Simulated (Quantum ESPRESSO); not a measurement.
# Electron–phonon coupling in Nb

Nb (space group Im3̄m, No. 229); a = 3.250 Å. Computed with LDA in Quantum ESPRESSO: phonons by linear response on 6 × 6 × 6 wavevectors and couplings interpolated to a 32 × 32 × 32 mesh.

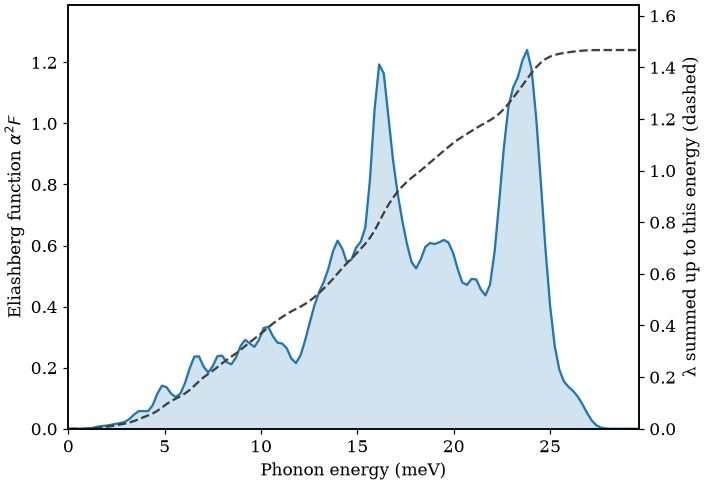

α²F counts the phonons at each energy, weighted by how strongly they scatter electrons at the Fermi level; λ is twice the integral of α²F(ω)/ω. The dashed line ends at λ = 1.46. Phonons under 15.6 meV supply half of it. The logarithmic mean of the phonon energies, weighted by the coupling, is 13.5 meV. The density of states at the Fermi level is 0.71 per eV, spin and cell.

Measured cost of this study's runs, whether or not they are used above (LDA, Nb, 1 atom, k-mesh 12×12×12, cutoff 1115.7 eV), all on 16 MPI ranks of Arm Neoverse V1, shared host:

| program | run | q-mesh | fine q-mesh | dense mesh | wall time |
| --- | --- | --- | --- | --- | --- |
| Quantum ESPRESSO's pw.x | SCF | – | – | – | 1.9 s |
| Quantum ESPRESSO's ph.x | phonons by linear response | 6×6×6 | – | – | 13 min |
| Quantum ESPRESSO's epw.x | Eliashberg function and coupling | 6×6×6 | 16×16×16 | 32×32×32 | 32 min |

Each time is that of one step. Some steps read the files of earlier runs, which need not all be listed here.

[This study's Quantum ESPRESSO runs used version 7.5.]
